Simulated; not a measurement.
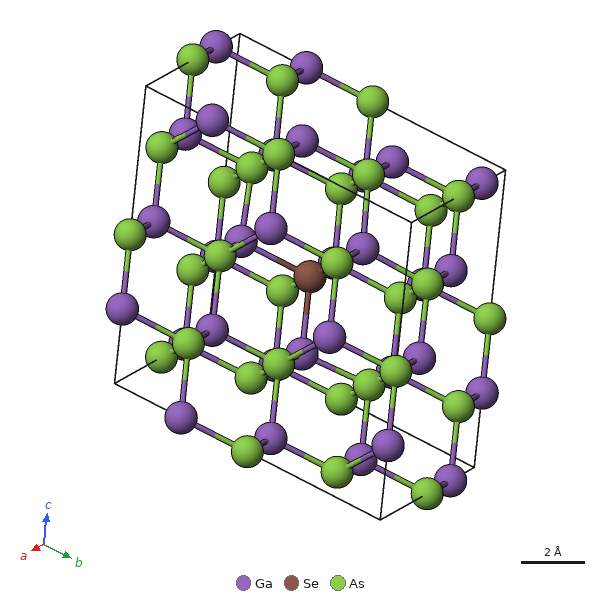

The crystal in a ball-and-stick representation, seen slightly off an axis. The parallelepiped is the supercell. The host is GaAs, in a cell of 32 sites, and the cell is neutral.

**Where does the cell differ from the host, and how?**

Selenium on an arsenic site (a substitutional impurity). It is bonded to four Ga in a tetrahedral arrangement at about 2.5 Å.

Method used: DFT LDA, scalar-relativistic, plane waves, PAW. It ran with a 420 eV plane-wave basis, k-grid 3×3×3, Gaussian smearing of 0.02 eV, collinear spins.

**Does the cell have a net magnetic moment?**

No net moment in this solution; with an odd number of electrons that comes from partly filled bands.

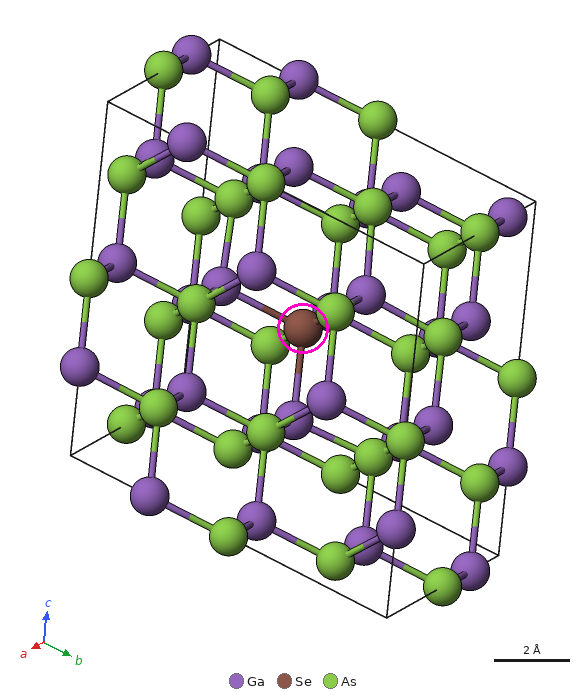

The same cell with a ring at the defect's site.

The atoms were relaxed in the host's cell with DFT LDA, scalar-relativistic, plane waves, PAW.

The LDA relaxation behind this (32 atoms in its input) took 30 min of wall time on 4 threads of Arm Neoverse V2, with a peak memory of 5.9 GiB. The machine was shared with other jobs. The program was a development build.
